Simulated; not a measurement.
# Single-point calculation, with input and output: CuGe4

CuGe4 (slab, 5 atoms in the cell), computed with DFT PBE+D3(BJ), scalar-relativistic, plane waves, PAW, PAW set soft_1, no spin polarisation.

The structure derives from an entry of the Crystallography Open Database. Figures and captions count atoms from 1; the log counts them from 0 in places.

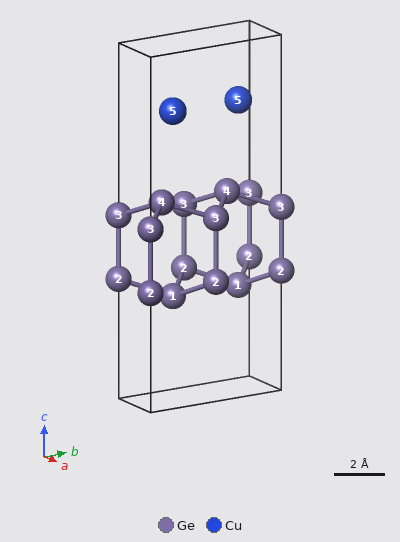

The input geometry (ball-and-stick view of the 1 × 2 repeat of the cell, with the vacuum cut short, seen slightly off an axis; atoms are numbered from 1 in the order of the input). An atom can appear more than once, as a periodic image.

## Input file
```yaml
crystal:
  lattice:
    - [4.0303587907, 0.0, 0.0]
    - [-2.0151793953, 3.4903930991, 0.0]
    - [0.0, 0.0, 21.5984135941]
  atoms:
    - { symbol: Ge, position: [0.3333333333, 0.6666666667, 0.1851987871] }
    - { symbol: Ge, position: [0.0, 0.0, 0.2232892486] }
    - { symbol: Ge, position: [0.0, 0.0, 0.3443139717] }
    - { symbol: Ge, position: [0.6666666667, 0.3333333333, 0.3795840634] }
    - { symbol: Cu, position: [1.3333333333, 0.6666666667, 0.5370030324] }
basis:
  ecutwfc: 420
kpoints:
  mp_grid: { grid: [9, 9, 1] }
hamiltonian:
  xc: pbe
  pseudopotentials: { kind: paw, paw: { folder: soft_1 } }
  dispersion: d3bj
scf:
  occupations: { method: gaussian, width: 0.1 }
output:
  forces: true
  eigenvalues: true
  write_density: true
  write_potential: true
  elf: true
  volumetric_format: npy
efield:
  axis: 3
  dipole_correction: true
  ramp_width: 0.04
```

Launch command:
```bash
dft run input.yaml --threads 1 --pin off --max-ram 3072MiB --backend cpu --events-out ev --progress --plain --runs-dir out
```

## Output
```
Engine: dft, aarch64-unknown-linux-gnu
Pseudopotentials: kind: paw
Pseudopotential: Ge, paw, valence charge 14, recommended cutoff 420 eV (normal), [file]
Pseudopotential: Cu, paw, valence charge 19, recommended cutoff 420 eV (normal), [file]
Functional definition: PBE
  parameter kappa = 0.804
  parameter beta = 0.06672455060314922
  exchange = pbe_x(kappa = kappa, mu = beta*pi^2/3)
  correlation = pbe_c(beta = beta)
Crystal: 5 atoms, lattice volume = 303.836 Å³
Basis set: ecut = 420 eV, 5965 PW (Γ), exchange–correlation on 54×54×300 points (8 copies of the dense FFT grid, shifted against one another)
Bands: 45, of which v1, the nominal top of the filled ones, is band 38 counted from 1 (37 counted from 0)
Symmetry: 6 space group operations
Space group: P3m1 (ITA 156), of the structure as read, at distance tolerance 6.7e-5 Å
k-points: 12 of 81 (time reversal used)
Non-local potential: Ge, projectors of the file, l = 0: 2, l = 1: 2, l = 2: 3, l = 3: 1
Non-local potential: Cu, projectors of the file, l = 0: 3, l = 1: 2, l = 2: 3, l = 3: 1
PAW form: soft (Blöchl's): semilocal exchange-correlation on the pseudo side does not see the compensation charge
PAW one-centre angular grid: Ge, 590 points (default); XC on 64 Gauss nodes
PAW one-centre angular grid: Cu, 590 points (default); XC on 64 Gauss nodes
Initial wavefunctions: pseudopotential atomic-orbital guess
Functional: x = pbe(κ = 0.804, μ = 0.2195149727645171), c = pbe(β = 0.06672455060314922)
SCF iter   1: F=—  HF=-23802.997701 eV  |F-HF|=—  |Δ(HF+E_count)|=         —  Δρ=7.52e-2  dr2=4.40e1  ethr=3.10e-3  p=-0.000 e·Å  D=-2.20e-6 V/Å  ΔV_dip=0.00 eV  dr2_dipole=1.64e1  V_vac-E_F(+/−)=4.95/4.95 eV  ⟨swp⟩=7.2  Hψ=2125  notcnv=0
efield: sawtooth ramp at fractional position 0.8411 (placed from the atoms, in the widest stretch of the axis that holds none; the zero of the levels goes with the place), width 0.0400; the density the first Hamiltonian is built on has a dipole p = -0.000 e·Å; the dipole correction subtracts the counter field D = -2.20e-6 V/Å, which shifts the + side's vacuum level by +0.00 eV against the − side's; the planar-averaged density in the ramp window peaks in size at 6.8e-6 e/Å³
preconditioner: auto → LDOS  [insulator: Δε(μ)=0.172 eV  Ē_g=6.170 eV  σ=0.100 eV  W_gap=0.51  n_scr=68 (ndim 8)  ℏωp=11.1 eV  f_vac=0.509  D(μ)=19.99/eV (n_scr^D=214)  ε∞_Penn≈4.2  β→1.0]
SCF iter   2: F=—  HF=-23801.845152 eV  |F-HF|=—  |Δ(HF+E_count)|=    1.15e0  Δρ=1.96e-2  dr2=2.85e0  ethr=3.10e-3  p=0.053 e·Å  D=3.16e-2 V/Å  ΔV_dip=-0.68 eV  dr2_dipole=1.46e0  V_vac-E_F(+/−)=4.11/4.79 eV  ⟨swp⟩=3.0  Hψ=838  notcnv=0  defer=20
SCF iter   3: F=—  HF=-23802.737160 eV  |F-HF|=—  |Δ(HF+E_count)|=   8.92e-1  Δρ=3.86e-2  dr2=3.16e0  ethr=3.10e-3  p=-0.030 e·Å  D=-1.78e-2 V/Å  ΔV_dip=0.38 eV  dr2_dipole=4.68e-1  V_vac-E_F(+/−)=4.87/4.49 eV  ⟨swp⟩=3.0  Hψ=1247  notcnv=0  defer=22
SCF iter   4: F=—  HF=-23802.012511 eV  |F-HF|=—  |Δ(HF+E_count)|=   7.25e-1  Δρ=7.98e-3  dr2=1.22e-1  ethr=3.10e-3  p=-0.008 e·Å  D=-4.75e-3 V/Å  ΔV_dip=0.10 eV  dr2_dipole=1.15e-2  V_vac-E_F(+/−)=4.79/4.69 eV  ⟨swp⟩=2.0  Hψ=1138  notcnv=0  defer=24
SCF iter   5: F=—  HF=-23802.029737 eV  |F-HF|=—  |Δ(HF+E_count)|=   1.72e-2  Δρ=1.09e-3  dr2=1.64e-3  ethr=1.62e-4  p=-0.003 e·Å  D=-1.90e-3 V/Å  ΔV_dip=0.04 eV  dr2_dipole=5.23e-5  V_vac-E_F(+/−)=4.73/4.69 eV  ⟨swp⟩=2.0  Hψ=790  notcnv=0  defer=24
SCF iter   6: F=—  HF=-23802.042934 eV  |F-HF|=—  |Δ(HF+E_count)|=   1.32e-2  Δρ=2.14e-4  dr2=2.77e-4  ethr=2.18e-6  p=-0.004 e·Å  D=-2.16e-3 V/Å  ΔV_dip=0.05 eV  dr2_dipole=6.44e-5  V_vac-E_F(+/−)=4.70/4.66 eV  ⟨swp⟩=2.1  Hψ=733  notcnv=0  defer=24
SCF iter   7: F=—  HF=-23802.043445 eV  |F-HF|=—  |Δ(HF+E_count)|=   5.10e-4  Δρ=2.71e-4  dr2=2.07e-4  ethr=3.69e-7  p=-0.004 e·Å  D=-2.09e-3 V/Å  ΔV_dip=0.05 eV  dr2_dipole=7.16e-6  V_vac-E_F(+/−)=4.69/4.64 eV  ⟨swp⟩=2.0  Hψ=919  notcnv=0  defer=24
SCF iter   8: F=—  HF=-23802.043401 eV  |F-HF|=—  |Δ(HF+E_count)|=   4.34e-5  Δρ=1.09e-4  dr2=3.83e-5  ethr=2.75e-7  p=-0.004 e·Å  D=-2.29e-3 V/Å  ΔV_dip=0.05 eV  dr2_dipole=4.06e-6  V_vac-E_F(+/−)=4.69/4.64 eV  ⟨swp⟩=2.0  Hψ=913  notcnv=0  defer=24
SCF iter   9: F=—  HF=-23802.043351 eV  |F-HF|=—  |Δ(HF+E_count)|=   5.04e-5  Δρ=2.43e-5  dr2=2.30e-6  ethr=5.11e-8  p=-0.004 e·Å  D=-2.40e-3 V/Å  ΔV_dip=0.05 eV  dr2_dipole=4.53e-8  V_vac-E_F(+/−)=4.69/4.64 eV  ⟨swp⟩=2.0  Hψ=610  notcnv=0  defer=24
SCF iter  10: F=—  HF=-23802.043351 eV  |F-HF|=—  |Δ(HF+E_count)|=   2.25e-7  Δρ=6.33e-6  dr2=2.20e-7  ethr=3.07e-9  p=-0.004 e·Å  D=-2.39e-3 V/Å  ΔV_dip=0.05 eV  dr2_dipole=1.09e-7  V_vac-E_F(+/−)=4.69/4.64 eV  ⟨swp⟩=2.0  Hψ=918  notcnv=0  defer=24
SCF iter  11: F=-23802.043353 eV  HF=-23802.043353 eV  |F-HF|=3.97e-7  |Δ(HF+E_count)|=   2.06e-6  Δρ=1.97e-6  dr2=1.70e-8  ethr=1.33e-10  p=-0.004 e·Å  D=-2.39e-3 V/Å  ΔV_dip=0.05 eV  dr2_dipole=8.82e-9  V_vac-E_F(+/−)=4.69/4.64 eV  ⟨swp⟩=16.6  Hψ=3956  notcnv=0
SCF 1 converged in 11 iterations: F = -23802.043353 eV  dr2 = 1.70e-8
  greatest PAW one-centre occupation: 1.000 electrons in one spin orbital (limit 2), on the Cu atom at site 4 (counted from 0), in its partial waves of l = 0
```

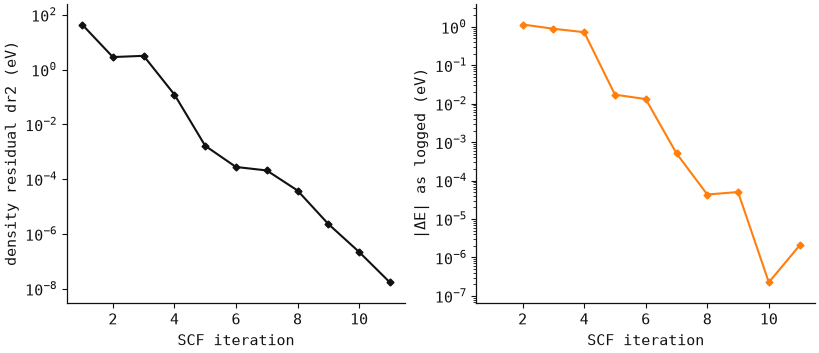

Convergence of the self-consistent field: density residual dr2 and size of the energy change against the SCF iteration. The residual falls almost steadily, with no more than small rises.

```
WARN: The output density's exchange-correlation potential varies sharply where the density is thin. Do not read a vacuum level from v_tot or v_xc, or from such a field of the output density. On a cell that repeats whose density bears no net charge and no dipole along the vacuum's axis use v_es (v_loc + v_h of the components); under efield.dipole_correction with no amplitude use v_es + v_field, which holds any external_charges[].barrier, or the levels of the report's work_function block, which leave it out; under a non-zero efield.amplitude the vacuum is tilted and has no level; on a cell that repeats and bears such a dipole with no correction it is tilted too, and efield.dipole_correction with no amplitude gives each side of its ramp a level where efield: is served; in a cell that repeats whose density bears a net charge (total_charge, or a fill off its count) it is curved and has none; of a slab under crystal.periodic whose density bears no net charge use v_es, which has a level on each side, short of where the two are joined; of another it falls or rises all the way out and has none; of a slab beside external_charges read slab_vacuum_level instead, which it has where they leave it neutral. The grid or the basis barely resolves most such structure, and the values can differ between equally converged runs; as a rule a tighter scf.convergence.dr2_threshold does not remove it. Where the density itself ripples (under the LDA too) a higher basis.ecutwfc lessens it. The files hold the spikes' plane waves up to the density's cutoff. Files: v_tot_of_output_density and the like, and their columns of v_z.tsv (output.write_potential); v_xc_of_output_density and the like, and their columns of v_comp_z.tsv (output.write_potential_components). Measured: with its Gaussian average of σ = 0.25 Å subtracted twice, the exchange-correlation potential is over 0.1 eV at 316 of the grid points where the equally averaged density (valence and model cores) is under 1e-3 e/Å³, and 0.554 eV at the most among them, at an averaged density of 8.2e-8 e/Å³. The input density's (outcome.potential() and, of a run that writes arrays, v_tot and v_xc) is over 0.1 eV, so measured, at 2334 points of its own thin density, 0.457 eV at the most. See output.write_potential in the manual, Limitations
SCF converged after 11 iterations
Free energy (F): -23802.043353 eV
Harris-Foulkes:  -23802.043353 eV  (|F-HF|=3.97e-7)
Internal energy: -23802.032279 eV  (E = F + TS)
E sigma→0 (E₀):  -23802.037816 eV
Entropy (-TS):   -0.011074 eV (-2.215 meV/atom)
Fermi energy:    -0.019748 eV
Dipole field:    D = -0.002285 V/Å  (p = -0.003836 e·Å, saw-weighted, corrected)
Work function:   Φ+ = 4.6894 eV   Φ− = 4.6401 eV
Levels:          The Fermi level and band energies are counted from a zero that moves with the ramp; work functions are not
--- Per-component energies (eV) ---
  E_band       = -1687.603538
  E_kinetic    = 624.130451
  E_local      = -54958.727559  (includes V_loc(G=0)·N_el)
  E_nonlocal   = 1776.891082
  E_hartree    = 26566.389822
  E_xc         = -347.643214
  E_vxc        = -338.144336  (∫ρ·V_xc dr)
  E_paw        = -9877.449892  (= ΣΔE_a)
  E_vpaw       = -1924.481048  (= ΣTr[D̂ρ^β])
  E_aug_tail   = 0.001052  (compensation charges beyond the density's cutoff)
  E_efield     = 0.000004  (sawtooth field / dipole correction)
  E_vefield    = -0.050625  (∫n·V_field dr)
  E_ewald      = 12415.527882
  E_disp       = -1.151908  (pairwise vdW)
  E_smearing   = -0.011074  (= −TS)
  E_closure    = 0.000000  (closes the sum)
  Σ components = -23802.043353   (vs F -23802.043353, Δ=0.00e0)
--- Forces (eV/Å), atoms counted from 1 ---
  atom   1  Ge     0.00000000     0.00000000     0.16112959
  atom   2  Ge    -0.00000000    -0.00000000    -0.09377018
  atom   3  Ge    -0.00000000     0.00000000    -0.07472055
  atom   4  Ge     0.00000000     0.00000000     0.37462527
  atom   5  Cu    -0.00000000     0.00000000    -0.36725937
  max |Σ_I F_I| component: 4.76e-6 eV/Å
--- Band table (eV; the first three rows and the last of 12) ---
  k-point 0: bands = ["-110.6009", "-68.0438", "-68.0438", "-68.0041", "-24.4382", "-24.4382", "-24.4090", "-24.3843", "-24.3843", "-24.3423", "-24.3423", "-24.3146", "-24.2853", "-24.2853", "-24.2477", "-24.2076", "-24.2008", "-24.2008", "-24.1644", "-24.1644", "-24.1062", "-24.1062", "-24.0690", "-24.0690", "-11.5984", "-10.7140", "-5.2799", "-2.4765", "-1.5181", "-0.9309", "-0.9309", "-0.8391", "-0.8289", "-0.8289", "-0.5443", "-0.5443", "0.0494", "0.0494", "0.6783", "1.1649", "1.6681", "3.4703", "3.6925", "3.6925", "4.1588"]
  k-point 1: bands = ["-110.6009", "-68.0438", "-68.0438", "-68.0041", "-24.4439", "-24.4412", "-24.4109", "-24.3791", "-24.3781", "-24.3436", "-24.3418", "-24.3112", "-24.2831", "-24.2804", "-24.2480", "-24.2114", "-24.2107", "-24.2026", "-24.1590", "-24.1551", "-24.1154", "-24.1146", "-24.0657", "-24.0614", "-11.4657", "-10.5795", "-5.3023", "-2.6906", "-1.8686", "-1.5104", "-0.9545", "-0.9341", "-0.9182", "-0.8469", "-0.8443", "-0.8102", "-0.5705", "-0.1905", "1.5168", "1.8412", "2.1757", "3.3358", "3.7997", "4.0654", "4.1361"]
  k-point 2: bands = ["-110.6009", "-68.0438", "-68.0438", "-68.0041", "-24.4519", "-24.4464", "-24.4163", "-24.3696", "-24.3691", "-24.3446", "-24.3382", "-24.3050", "-24.2771", "-24.2697", "-24.2515", "-24.2290", "-24.2239", "-24.1887", "-24.1545", "-24.1410", "-24.1315", "-24.1294", "-24.0638", "-24.0491", "-11.0749", "-10.1832", "-5.6032", "-3.9627", "-2.8396", "-1.5020", "-1.3713", "-0.9981", "-0.9198", "-0.8760", "-0.8738", "-0.8402", "-0.6862", "-0.4822", "1.0989", "2.1368", "2.3634", "3.8107", "4.3269", "4.8082", "4.8774"]
  k-point 11: bands = ["-110.6009", "-68.0439", "-68.0439", "-68.0041", "-24.4688", "-24.4534", "-24.4276", "-24.3646", "-24.3511", "-24.3304", "-24.3146", "-24.3053", "-24.2758", "-24.2542", "-24.2512", "-24.2188", "-24.2169", "-24.2163", "-24.1757", "-24.1477", "-24.1357", "-24.1213", "-24.0941", "-24.0105", "-9.0227", "-8.1081", "-7.9675", "-7.4438", "-3.6634", "-3.4880", "-1.9993", "-0.9574", "-0.9091", "-0.9057", "-0.8997", "-0.8510", "-0.1168", "-0.0987", "1.0261", "2.5958", "3.5407", "3.7198", "4.1426", "4.4716", "5.9149"]
```

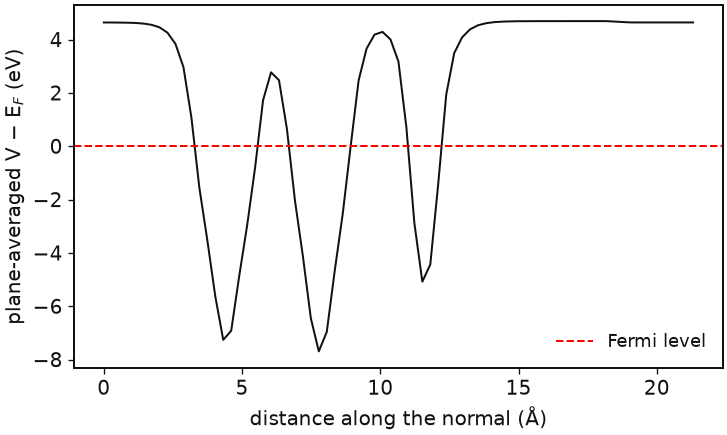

Plane average of the electrostatic potential energy of an electron across the cell, from the Fermi level. The vacuum level lies 4.69 eV above the Fermi level on the upper side and 4.64 eV on the lower.

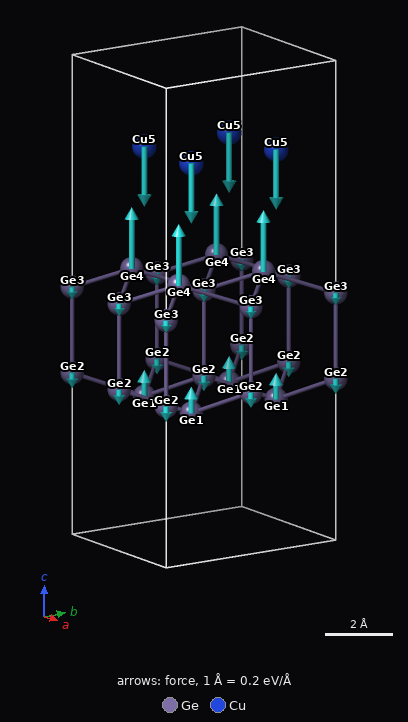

Forces on the atoms as teal arrows (ball-and-stick view of the 2 × 2 repeat of the cell, with the vacuum cut short, seen slightly off an axis; atoms are numbered from 1 in the order of the input). The largest act on Ge4 (0.37 eV/Å); Cu5 (0.37 eV/Å); Ge1 (0.16 eV/Å). The geometry is not a stationary point of this energy.

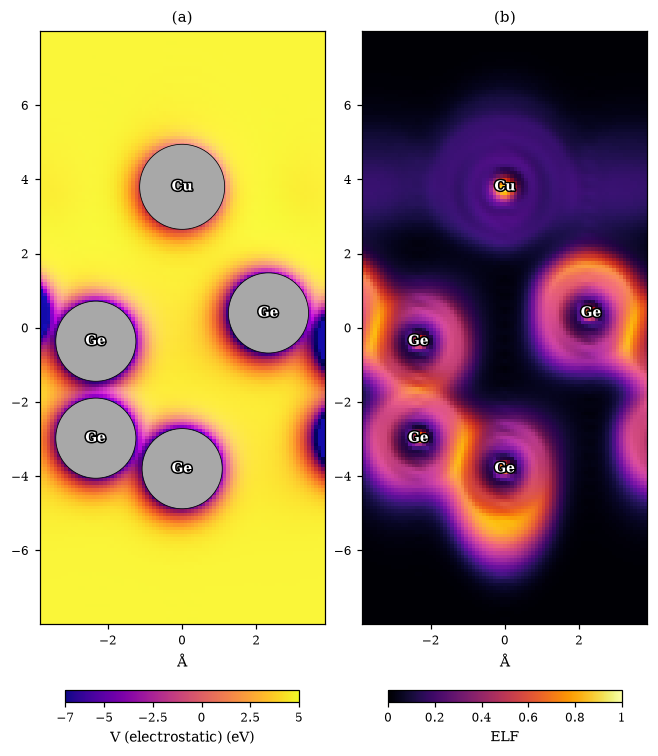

(a) electrostatic potential energy of an electron; (b) ELF on the (110) plane of the calculation cell, a cut from vacuum to vacuum. Grey discs, where drawn, cover atomic cores. The section cuts through Ge and Cu sites. Ge–Ge (2.47 Å): the ELF peaks at about 0.75 between the atoms, which marks a shared electron pair. Ge–Ge (2.61 Å): the ELF peaks at about 0.65 between the atoms. The strong features right at Ge and Cu lie inside the PAW spheres (semicore, d or f shells) and say nothing about bonding. Core electrons are frozen (PAW), so the fields are smoothed inside the atomic spheres.

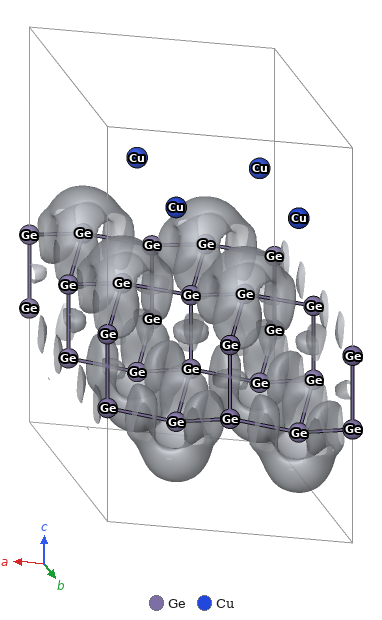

Isosurface of the ELF at 0.55 (grey), seen at an oblique angle. Core shells and regions of very low density are left out. Sticks mark near contacts. Profiles from the grid: Ge–Ge (2.45 Å): the ELF peaks at about 0.75 between the atoms (a shared electron pair).

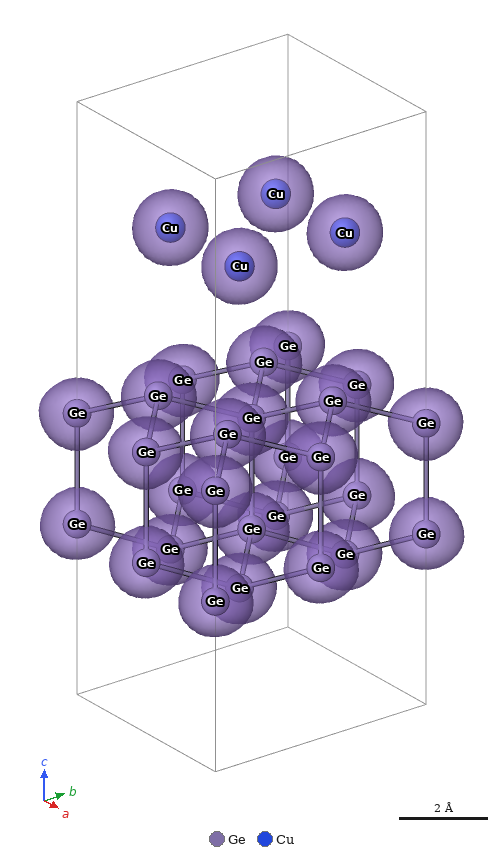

Isosurface of the valence charge density (pseudo) at 0.6 e/Å³ (purple), seen slightly off an axis. Sticks mark near contacts. At this value the density breaks into separate islands; it holds about 80 % of the electrons treated as valence (semicore included). It is pinched off along the Ge–Ge (2.45 Å), Cu–Cu (4.03 Å), Cu–Ge (4.12 Å) and Ge–Ge (2.61 Å) contacts. On the grid the lowest density along these lines, outside the cores, is 0.5 e/Å³ (Ge–Ge, 2.45 Å), 0.03 e/Å³ (Cu–Cu, 4.03 Å), 0.03 e/Å³ (Cu–Ge, 4.12 Å) and 0.35 e/Å³ (Ge–Ge, 2.61 Å).

## Key numbers

| quantity | value |
| --- | --- |
| outcome | converged |
| electrons treated | 75 |
| free energy | −23802.0434 eV |
| work function, top face | 4.69 eV |
| work function, bottom face | 4.64 eV |
| Fermi energy | −0.020 eV |
| gap on the k-point mesh | none (metallic) |
| work function (upper face) | 4.69 eV |
| largest force (length of the vector) | 0.375 eV/Å |
| hardware | 1 thread of Arm Neoverse V2, 24 GiB of memory available, shared host |
| wall time | 23 s |
| peak memory | 0.48 GiB |

## Notes

Warnings of the run: the exchange-correlation potential is rough where the density is thin.
